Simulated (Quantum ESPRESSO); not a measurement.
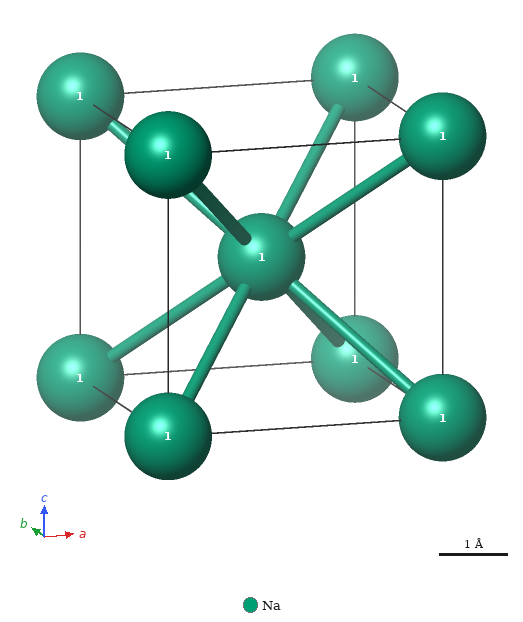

*The structure (ball-and-stick view of the cell 2 times as large as that of the calculation, set on its symmetry axes, seen slightly off an axis; atoms are numbered from 1 in the order of the input). An atom can appear more than once, as a periodic image.*

# Na: band-structure run

The run: band-structure run of Na (Im-3m, 1 atom in the cell). Method and program: Kohn-Sham DFT of a periodic cell, PBEsol, GBRV 1.5 PBEsol, no spin polarisation (Quantum ESPRESSO 7.5).

The structure derives from an entry of the Crystallography Open Database.

## Input
```
&CONTROL
  calculation = 'scf'
  prefix = 'pwscf'
  outdir = './tmp'
  pseudo_dir = './pseudo'
  tprnfor = .true.
  tstress = .true.
  disk_io = 'low'
/
&SYSTEM
  ibrav = 0
  nat = 1
  ntyp = 1
  ecutwfc = 45
  ecutrho = 360
  nbnd = 10
  occupations = 'smearing'
  smearing = 'fd'
  degauss = 0.00367493
/
&ELECTRONS
  conv_thr = 2d-10
  electron_maxstep = 120
  mixing_beta = 0.5
/
ATOMIC_SPECIES
Na    22.9898 na_pbesol_v1.5.uspp.F.UPF
CELL_PARAMETERS angstrom
  -2.1410000000    2.1410000000    2.1410000000
   2.1410000000   -2.1410000000    2.1410000000
   2.1410000000    2.1410000000   -2.1410000000
ATOMIC_POSITIONS crystal
Na     0.0000000000    0.0000000000    0.0000000000
K_POINTS automatic
9 9 9 0 0 0
```

## File bands.in
```
&CONTROL
  calculation = 'bands'
  prefix = 'pwscf'
  outdir = './tmp'
  pseudo_dir = './pseudo'
  disk_io = 'low'
  verbosity = 'high'
/
&SYSTEM
  ibrav = 0
  nat = 1
  ntyp = 1
  ecutwfc = 45
  ecutrho = 360
  nbnd = 10
  occupations = 'smearing'
  smearing = 'fd'
  degauss = 0.00367493
/
&ELECTRONS
  conv_thr = 1d-08
  electron_maxstep = 120
  mixing_beta = 0.5
  diago_full_acc = .true.
  startingwfc = 'random'
/
ATOMIC_SPECIES
Na    22.9898 na_pbesol_v1.5.uspp.F.UPF
CELL_PARAMETERS angstrom
  -2.1410000000    2.1410000000    2.1410000000
   2.1410000000   -2.1410000000    2.1410000000
   2.1410000000    2.1410000000   -2.1410000000
ATOMIC_POSITIONS crystal
Na     0.0000000000    0.0000000000    0.0000000000
K_POINTS crystal
60
 0.0000000000  0.0000000000  0.0000000000 1
 0.0416666667 -0.0416666667  0.0416666667 1
 0.0833333333 -0.0833333333  0.0833333333 1
 0.1250000000 -0.1250000000  0.1250000000 1
 0.1666666667 -0.1666666667  0.1666666667 1
 0.2083333333 -0.2083333333  0.2083333333 1
 0.2500000000 -0.2500000000  0.2500000000 1
 0.2916666667 -0.2916666667  0.2916666667 1
 0.3333333333 -0.3333333333  0.3333333333 1
 0.3750000000 -0.3750000000  0.3750000000 1
 0.4166666667 -0.4166666667  0.4166666667 1
 0.4583333333 -0.4583333333  0.4583333333 1
 0.5000000000 -0.5000000000  0.5000000000 1
 0.4375000000 -0.4375000000  0.5000000000 1
 0.3750000000 -0.3750000000  0.5000000000 1
 0.3125000000 -0.3125000000  0.5000000000 1
 0.2500000000 -0.2500000000  0.5000000000 1
 0.1875000000 -0.1875000000  0.5000000000 1
 0.1250000000 -0.1250000000  0.5000000000 1
 0.0625000000 -0.0625000000  0.5000000000 1
 0.0000000000  0.0000000000  0.5000000000 1
 0.0000000000  0.0000000000  0.4444444444 1
 0.0000000000  0.0000000000  0.3888888889 1
 0.0000000000  0.0000000000  0.3333333333 1
 0.0000000000  0.0000000000  0.2777777778 1
 0.0000000000  0.0000000000  0.2222222222 1
 0.0000000000  0.0000000000  0.1666666667 1
 0.0000000000  0.0000000000  0.1111111111 1
 0.0000000000  0.0000000000  0.0555555556 1
 0.0000000000  0.0000000000  0.0000000000 1
 0.0227272727  0.0227272727  0.0227272727 1
 0.0454545455  0.0454545455  0.0454545455 1
 0.0681818182  0.0681818182  0.0681818182 1
 0.0909090909  0.0909090909  0.0909090909 1
 0.1136363636  0.1136363636  0.1136363636 1
 0.1363636364  0.1363636364  0.1363636364 1
 0.1590909091  0.1590909091  0.1590909091 1
 0.1818181818  0.1818181818  0.1818181818 1
 0.2045454545  0.2045454545  0.2045454545 1
 0.2272727273  0.2272727273  0.2272727273 1
 0.2500000000  0.2500000000  0.2500000000 1
 0.2708333333  0.1875000000  0.2708333333 1
 0.2916666667  0.1250000000  0.2916666667 1
 0.3125000000  0.0625000000  0.3125000000 1
 0.3333333333  0.0000000000  0.3333333333 1
 0.3541666667 -0.0625000000  0.3541666667 1
 0.3750000000 -0.1250000000  0.3750000000 1
 0.3958333333 -0.1875000000  0.3958333333 1
 0.4166666667 -0.2500000000  0.4166666667 1
 0.4375000000 -0.3125000000  0.4375000000 1
 0.4583333333 -0.3750000000  0.4583333333 1
 0.4791666667 -0.4375000000  0.4791666667 1
 0.5000000000 -0.5000000000  0.5000000000 1
 0.2500000000  0.2500000000  0.2500000000 1
 0.2083333333  0.2083333333  0.2916666667 1
 0.1666666667  0.1666666667  0.3333333333 1
 0.1250000000  0.1250000000  0.3750000000 1
 0.0833333333  0.0833333333  0.4166666667 1
 0.0416666667  0.0416666667  0.4583333333 1
 0.0000000000  0.0000000000  0.5000000000 1
```

Run on 2 threads of Arm Neoverse V2, 24 GiB of memory available, shared host.

Run as:
```bash
OMP_NUM_THREADS=1 mpirun -n 2 pw.x -nk 2 -in pw.in > pw.out
OMP_NUM_THREADS=1 mpirun -n 2 pw.x -nk 2 -in bands.in > bands.out
```

## What the program printed
```
This program is part of the open-source Quantum ESPRESSO suite
     for quantum simulation of materials; please cite
         "P. Giannozzi et al., J. Phys.:Condens. Matter 21 395502 (2009);
         "P. Giannozzi et al., J. Phys.:Condens. Matter 29 465901 (2017);
         "P. Giannozzi et al., J. Chem. Phys. 152 154105 (2020);
          URL
     in publications or presentations arising from this work. More details at

     Message from routine setup:
     using ibrav=0 with symmetry is DISCOURAGED, use correct ibrav instead

     K-points division:     npool     =       2
     Subspace diagonalization in iterative solution of the eigenvalue problem:
     a serial algorithm will be used

     G-vector sticks info
     --------------------
     sticks:   dense  smooth     PW     G-vecs:    dense   smooth      PW
     Sum        1335     657    205                30669    10833    1865

     Using Slab Decomposition

     bravais-lattice index     =            0
     lattice parameter (alat)  =       7.0077  a.u.
     unit-cell volume          =     264.9150 (a.u.)^3
     number of atoms/cell      =            1
     number of atomic types    =            1
     number of electrons       =         9.00
     number of Kohn-Sham states=           10
     kinetic-energy cutoff     =      45.0000  Ry
     charge density cutoff     =     360.0000  Ry
     scf convergence threshold =      2.0E-10
     mixing beta               =       0.5000
     number of iterations used =            8  plain     mixing
     Exchange-correlation= SLA  PW   PSX  PSC
                           (   1   4  10   8   0   0   0)

     celldm(1)=   7.007711  celldm(2)=   0.000000  celldm(3)=   0.000000
     celldm(4)=   0.000000  celldm(5)=   0.000000  celldm(6)=   0.000000

     crystal axes: (cart. coord. in units of alat)
               a(1) = (  -0.577350   0.577350   0.577350 )
               a(2) = (   0.577350  -0.577350   0.577350 )
               a(3) = (   0.577350   0.577350  -0.577350 )

     reciprocal axes: (cart. coord. in units 2 pi/alat)
               b(1) = ( -0.000000  0.866025  0.866025 )
               b(2) = (  0.866025 -0.000000  0.866025 )
               b(3) = (  0.866025  0.866025  0.000000 )

     PseudoPot. # 1 for Na read from file:
     na_pbesol_v1.5.uspp.F.UPF
     Pseudo is Ultrasoft, Zval =  9.0
     Generated by new atomic code, or converted to UPF format
     Using radial grid of  819 points,  5 beta functions with:
                l(1) =   0
                l(2) =   0
                l(3) =   1
                l(4) =   1
                l(5) =   2
     Q(r) pseudized with  8 coefficients,  rinner =    1.250   1.250   1.250
                                                       1.250   1.250

     atomic species   valence    mass     pseudopotential
     Na                9.00    22.98980     Na( 1.00)

     48 Sym. Ops., with inversion, found

   Cartesian axes

     site n.     atom                  positions (alat units)
         1        Na     tau(   1) = (   0.0000000   0.0000000   0.0000000  )

     number of k points=    35  Fermi-Dirac smearing, width (Ry)=  0.0037
                       cart. coord. in units 2pi/alat
        k(    1) = (   0.0000000   0.0000000   0.0000000), wk =   0.0027435
        k(    2) = (   0.0962250   0.0962250   0.0000000), wk =   0.0329218
        k(    3) = (   0.1924501   0.1924501   0.0000000), wk =   0.0329218
        k(    4) = (   0.2886751   0.2886751   0.0000000), wk =   0.0329218
        k(    5) = (   0.3849002   0.3849002   0.0000000), wk =   0.0329218
        k(    6) = (   0.1924501   0.0962250   0.0962250), wk =   0.0658436
        k(    7) = (   0.2886751   0.1924501   0.0962250), wk =   0.1316872
        k(    8) = (   0.3849002   0.2886751   0.0962250), wk =   0.1316872
        k(    9) = (   0.4811252   0.3849002   0.0962250), wk =   0.0658436
        k(   10) = (   0.3849002   0.1924501   0.1924501), wk =   0.0658436
        k(   11) = (   0.4811252   0.2886751   0.1924501), wk =   0.1316872
        k(   12) = (   0.5773503   0.2886751   0.2886751), wk =   0.0219479
        k(   13) = (   0.1924501   0.1924501   0.1924501), wk =   0.0219479
        k(   14) = (   0.2886751   0.2886751   0.1924501), wk =   0.0658436
        k(   15) = (   0.3849002   0.3849002   0.1924501), wk =   0.0658436
        k(   16) = (  -0.0000000  -0.0000000   0.1924501), wk =   0.0164609
        k(   17) = (   0.3849002   0.2886751   0.2886751), wk =   0.0658436
        k(   18) = (   0.4811252   0.3849002   0.2886751), wk =   0.0658436
        k(   19) = (   0.0000000  -0.0962250   0.2886751), wk =   0.0658436
        k(   20) = (  -0.0000000  -0.1924501   0.3849002), wk =   0.0658436
        k(   21) = (   0.0962250  -0.0962250   0.3849002), wk =   0.0658436
        k(   22) = (   0.0000000  -0.2886751   0.4811252), wk =   0.0658436
        k(   23) = (   0.0962250  -0.1924501   0.4811252), wk =   0.1316872
        k(   24) = (  -0.7698004  -0.2886751  -0.2886751), wk =   0.0658436
        k(   25) = (  -0.6735753  -0.1924501  -0.2886751), wk =   0.0658436
        k(   26) = (   0.3849002   0.3849002   0.3849002), wk =   0.0219479
        k(   27) = (   0.0000000   0.0000000   0.3849002), wk =   0.0164609
        k(   28) = (  -0.0000000  -0.0962250   0.4811252), wk =   0.0658436
        k(   29) = (   0.0000000  -0.1924501   0.5773503), wk =   0.0658436
        k(   30) = (   0.0962250  -0.0962250   0.5773503), wk =   0.0658436
        k(   31) = (  -0.7698004  -0.1924501  -0.1924501), wk =   0.0658436
        k(   32) = (  -0.0000000  -0.0000000   0.5773503), wk =   0.0164609
        k(   33) = (   0.0000000  -0.0962250   0.6735753), wk =   0.0658436
        k(   34) = (  -0.7698004  -0.0962250  -0.0962250), wk =   0.0219479
        k(   35) = (   0.0000000   0.0000000   0.7698004), wk =   0.0164609

     Dense  grid:    30669 G-vectors     FFT dimensions: (  45,  45,  45)

     Smooth grid:    10833 G-vectors     FFT dimensions: (  30,  30,  30)

     Initial potential from superposition of free atoms

     starting charge       8.9936, renormalised to       9.0000
     Starting wfcs are    5 randomized atomic wfcs +    5 random wfcs

     Self-consistent Calculation

     iteration #  1     ecut=    45.00 Ry     beta= 0.50
     Davidson diagonalization with overlap
     ethr =  1.00E-02,  avg # of iterations =  6.5

     Threshold (ethr) on eigenvalues was too large:
     Diagonalizing with lowered threshold

     Davidson diagonalization with overlap
     ethr =  1.01E-05,  avg # of iterations =  6.6

     total energy              =     -95.16448437 Ry
     estimated scf accuracy    <       0.00090216 Ry

     iteration #  2     ecut=    45.00 Ry     beta= 0.50
     Davidson diagonalization with overlap
     ethr =  1.00E-05,  avg # of iterations =  1.0

     total energy              =     -95.16448918 Ry
     estimated scf accuracy    <       0.00015554 Ry

     iteration #  3     ecut=    45.00 Ry     beta= 0.50
     Davidson diagonalization with overlap
     ethr =  1.73E-06,  avg # of iterations =  1.4

     total energy              =     -95.16448333 Ry
     estimated scf accuracy    <       0.00001538 Ry

     iteration #  4     ecut=    45.00 Ry     beta= 0.50
     Davidson diagonalization with overlap
     ethr =  1.71E-07,  avg # of iterations =  1.0

     total energy              =     -95.16448066 Ry
     estimated scf accuracy    <       0.00000027 Ry

     iteration #  5     ecut=    45.00 Ry     beta= 0.50
     Davidson diagonalization with overlap
     ethr =  3.04E-09,  avg # of iterations =  2.0

     total energy              =     -95.16447990 Ry
     estimated scf accuracy    <       0.00000004 Ry

     iteration #  6     ecut=    45.00 Ry     beta= 0.50
     Davidson diagonalization with overlap
     ethr =  4.11E-10,  avg # of iterations =  2.0

     total energy              =     -95.16447970 Ry
     estimated scf accuracy    <          7.0E-10 Ry

     iteration #  7     ecut=    45.00 Ry     beta= 0.50
     Davidson diagonalization with overlap
     ethr =  7.73E-12,  avg # of iterations =  2.0

     End of self-consistent calculation

          k = 0.0000 0.0000 0.0000 (  1409 PWs)   bands (ev):

   -51.4548 -23.5258 -23.5258 -23.5258  -1.8125  12.6976  12.6976  12.6976
    13.6718  13.6720

          k = 0.0962 0.0962 0.0000 (  1364 PWs)   bands (ev):

   -51.4546 -23.5291 -23.5269 -23.5257  -1.6041  10.5343  11.6883  11.9887
    12.4939  13.0047

          k = 0.1925 0.1925 0.0000 (  1354 PWs)   bands (ev):

   -51.4542 -23.5378 -23.5298 -23.5256  -0.9835   7.7973  10.5433  11.0972
    11.4141  12.3687

          k = 0.2887 0.2887 0.0000 (  1340 PWs)   bands (ev):

   -51.4536 -23.5475 -23.5332 -23.5256   0.0357   5.3515   9.7540  10.4748
    10.6932  11.7322

          k = 0.3849 0.3849 0.0000 (  1350 PWs)   bands (ev):

   -51.4533 -23.5539 -23.5354 -23.5256   1.4251   3.2490   9.3559  10.1615
    10.3337  11.3668

          k = 0.1925 0.0962 0.0962 (  1362 PWs)   bands (ev):

   -51.4543 -23.5351 -23.5282 -23.5265  -1.1896   9.0315   9.5368  11.1486
    12.4794  13.1896

          k = 0.2887 0.1925 0.0962 (  1358 PWs)   bands (ev):

   -51.4538 -23.5436 -23.5317 -23.5268  -0.3697   6.6453   8.4174  10.3015
    11.8996  13.3873

          k = 0.3849 0.2887 0.0962 (  1349 PWs)   bands (ev):

   -51.4534 -23.5508 -23.5352 -23.5269   0.8371   4.3906   7.8341   9.7694
    11.3871  13.2132

          k = 0.4811 0.3849 0.0962 (  1347 PWs)   bands (ev):

   -51.4532 -23.5536 -23.5366 -23.5269   2.2163   2.6593   7.6411   9.5892
    11.2080  13.0761

          k = 0.3849 0.1925 0.1925 (  1346 PWs)   bands (ev):

   -51.4534 -23.5484 -23.5355 -23.5283   0.6382   5.6068   6.3063   9.5788
    12.5089  13.3608

          k = 0.4811 0.2887 0.1925 (  1344 PWs)   bands (ev):

   -51.4531 -23.5502 -23.5396 -23.5287   2.0080   3.7979   5.6569   9.2065
    12.4684  14.2250

          k = 0.5774 0.2887 0.2887 (  1349 PWs)   bands (ev):

   -51.4531 -23.5457 -23.5457 -23.5294   3.3400   3.3400   4.2386   9.0162
    13.6659  13.6660

          k = 0.1925 0.1925 0.1925 (  1355 PWs)   bands (ev):

   -51.4539 -23.5423 -23.5284 -23.5284  -0.5736   7.8836   7.8836   9.1096
    14.3886  14.3887

          k = 0.2887 0.2887 0.1925 (  1353 PWs)   bands (ev):

   -51.4535 -23.5481 -23.5329 -23.5286   0.4380   5.6715   7.1185   8.1606
    14.0898  14.4967

          k = 0.3849 0.3849 0.1925 (  1342 PWs)   bands (ev):

   -51.4533 -23.5509 -23.5368 -23.5288   1.8144   3.6237   6.7364   7.7432
    13.7376  14.3080

          k =-0.0000-0.0000 0.1925 (  1361 PWs)   bands (ev):

   -51.4544 -23.5300 -23.5281 -23.5281  -1.3964  10.4305  10.4305  10.7133
    12.1380  13.1009

          k = 0.3849 0.2887 0.2887 (  1339 PWs)   bands (ev):

   -51.4533 -23.5487 -23.5365 -23.5310   1.6245   4.8471   5.4408   7.2614
    15.1545  15.6772

          k = 0.4811 0.3849 0.2887 (  1352 PWs)   bands (ev):

   -51.4532 -23.5470 -23.5402 -23.5316   2.9640   3.3962   5.0425   7.0282
    15.2298  16.5135

          k = 0.0000-0.0962 0.2887 (  1362 PWs)   bands (ev):

   -51.4540 -23.5376 -23.5311 -23.5285  -0.7782   7.9475   9.3491  10.1729
    11.8616  12.6255

          k =-0.0000-0.1925 0.3849 (  1353 PWs)   bands (ev):

   -51.4535 -23.5470 -23.5345 -23.5283   0.2375   5.5326   8.6203   9.5316
    11.9802  12.4676

          k = 0.0962-0.0962 0.3849 (  1357 PWs)   bands (ev):

   -51.4535 -23.5437 -23.5345 -23.5302   0.0359   6.7508   7.4108  10.2039
    11.2554  12.2946

          k = 0.0000-0.2887 0.4811 (  1339 PWs)   bands (ev):

   -51.4532 -23.5530 -23.5367 -23.5281   1.6209   3.4428   8.2546   9.1670
    11.6409  12.7127

          k = 0.0962-0.1925 0.4811 (  1351 PWs)   bands (ev):

   -51.4531 -23.5496 -23.5383 -23.5304   1.2338   4.7479   6.6036  10.0225
    11.6380  12.0561

          k =-0.7698-0.2887-0.2887 (  1349 PWs)   bands (ev):

   -51.4530 -23.5520 -23.5399 -23.5303   2.5905   3.0567   6.3951   9.8788
    11.5478  12.9046

          k =-0.6736-0.1925-0.2887 (  1348 PWs)   bands (ev):

   -51.4529 -23.5491 -23.5438 -23.5310   2.5798   4.0943   4.8267  10.9810
    11.3379  11.7617

          k = 0.3849 0.3849 0.3849 (  1352 PWs)   bands (ev):

   -51.4532 -23.5446 -23.5372 -23.5372   2.9492   4.4682   4.4682   5.7933
    17.6338  17.6342

          k = 0.0000 0.0000 0.3849 (  1361 PWs)   bands (ev):

   -51.4536 -23.5387 -23.5342 -23.5342  -0.1665   8.2741   8.2741   8.2911
    10.1093  14.3083

          k =-0.0000-0.0962 0.4811 (  1350 PWs)   bands (ev):

   -51.4531 -23.5455 -23.5377 -23.5349   0.8384   6.0527   7.5548   8.2207
    10.0611  14.1422

          k = 0.0000-0.1925 0.5774 (  1340 PWs)   bands (ev):

   -51.4528 -23.5508 -23.5400 -23.5345   2.2047   4.0146   7.1952   7.9336
    11.0561  12.9459

          k = 0.0962-0.0962 0.5774 (  1344 PWs)   bands (ev):

   -51.4527 -23.5483 -23.5421 -23.5362   2.0181   5.2307   5.9185   8.6753
     9.6948  12.7595

          k =-0.7698-0.1925-0.1925 (  1346 PWs)   bands (ev):

   -51.4526 -23.5494 -23.5443 -23.5362   3.3414   3.7999   5.4980   8.8202
    10.2156  11.5732

          k =-0.0000-0.0000 0.5774 (  1356 PWs)   bands (ev):

   -51.4527 -23.5449 -23.5414 -23.5414   1.8255   6.6734   6.8415   6.8415
     8.4596  12.5960

          k = 0.0000-0.0962 0.6736 (  1349 PWs)   bands (ev):

   -51.4524 -23.5483 -23.5438 -23.5418   3.1643   4.9206   6.4854   7.0051
     8.6742  10.8158

          k =-0.7698-0.0962-0.0962 (  1334 PWs)   bands (ev):

   -51.4522 -23.5472 -23.5472 -23.5424   4.4722   4.4722   5.3582   7.9141
     7.9141   9.8346

          k = 0.0000 0.0000 0.7698 (  1328 PWs)   bands (ev):

   -51.4521 -23.5468 -23.5463 -23.5463   4.4638   5.8641   6.1310   6.1310
     7.0859   9.1818

     the Fermi energy is     1.3294 ev

!    total energy              =     -95.16447963 Ry
     estimated scf accuracy    <          2.4E-12 Ry
     smearing contrib. (-TS)   =      -0.00024226 Ry
     internal energy E=F+TS    =     -95.16423737 Ry

     The total energy is F=E-TS. E is the sum of the following terms:
     one-electron contribution =     -89.79867465 Ry
     hartree contribution      =      45.11675283 Ry
     xc contribution           =     -14.05313480 Ry
     ewald contribution        =     -36.42918074 Ry

     convergence has been achieved in   7 iterations

     Forces acting on atoms (cartesian axes, Ry/au):

     atom    1 type  1   force =     0.00000000    0.00000000    0.00000000

     Total force =     0.000000     Total SCF correction =     0.000000

     Computing stress (Cartesian axis) and pressure

          total   stress  (Ry/bohr**3)                   (kbar)     P=       -5.75
  -0.00003905  -0.00000000  -0.00000000           -5.75       -0.00       -0.00
  -0.00000000  -0.00003905  -0.00000000           -0.00       -5.75       -0.00
  -0.00000000  -0.00000000  -0.00003905           -0.00       -0.00       -5.75

=------------------------------------------------------------------------------=
   JOB DONE.
=------------------------------------------------------------------------------=
```

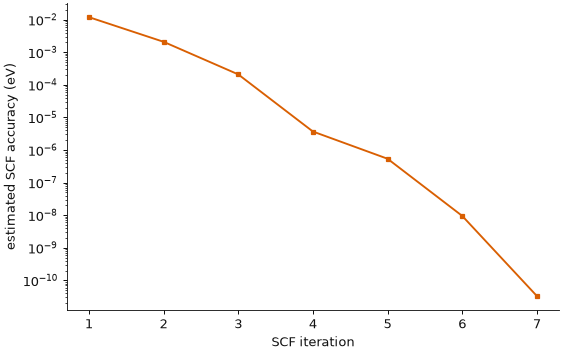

*Convergence of the self-consistent field: estimated SCF accuracy against the iteration.*

The field takes 7 iterations in all.

## Results in brief

```json
{"quantity": "outcome", "value": "converged"}
{"quantity": "space group (tolerance 0.01 Å)", "value": "Im-3m (229)"}
{"quantity": "electrons treated", "value": "9"}
{"quantity": "free energy", "value": "−1294.7787 eV"}
{"quantity": "Fermi energy", "value": "1.329 eV"}
{"quantity": "gap on the k-point mesh", "value": "none (metallic)"}
{"quantity": "pressure", "value": "−0.57 GPa"}
{"quantity": "largest force (length of the vector)", "value": "under 0.001 eV/Å"}
{"quantity": "wall time", "value": "7.5 s (CPU time 15 s)"}
{"quantity": "peak memory", "value": "0.18 GiB"}
```
